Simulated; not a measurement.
# Heat capacity of BaZn from its phonons

BaZn, cubic, space group Pm3̄m (No. 221), a = 3.922 Å. The phonons behind the curve were computed with LDA from force constants that density-functional perturbation theory gave on 3 × 3 × 3 wavevectors, at the computed lattice constants.

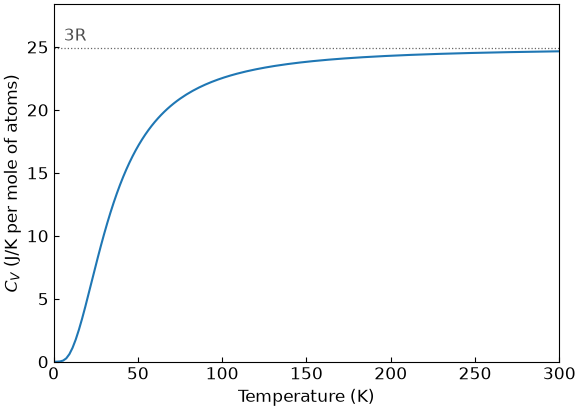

At 300 K the heat capacity is 24.7 J/K per mole of atoms, 99 % of the classical 3R = 24.9. Half of 3R is reached at 35 K and 90 % at 98 K. The highest phonon frequency is 110 cm⁻¹, which corresponds to 158 K: far below that temperature the stiffest modes are hardly excited. The calculation is harmonic and at constant volume, so a measured heat capacity at constant pressure lies somewhat higher at high temperature.

The structure is taken as given: this run doesn't tell whether it is the form that the compound takes at room conditions.

The run (DFPT phonons, LDA, BaZn, 2 atoms, k-mesh 12×12×12, cutoff 420 eV, q-mesh 3×3×3) took 2 min on 2 threads of AMD EPYC 9R45 (Zen 5), shared host.
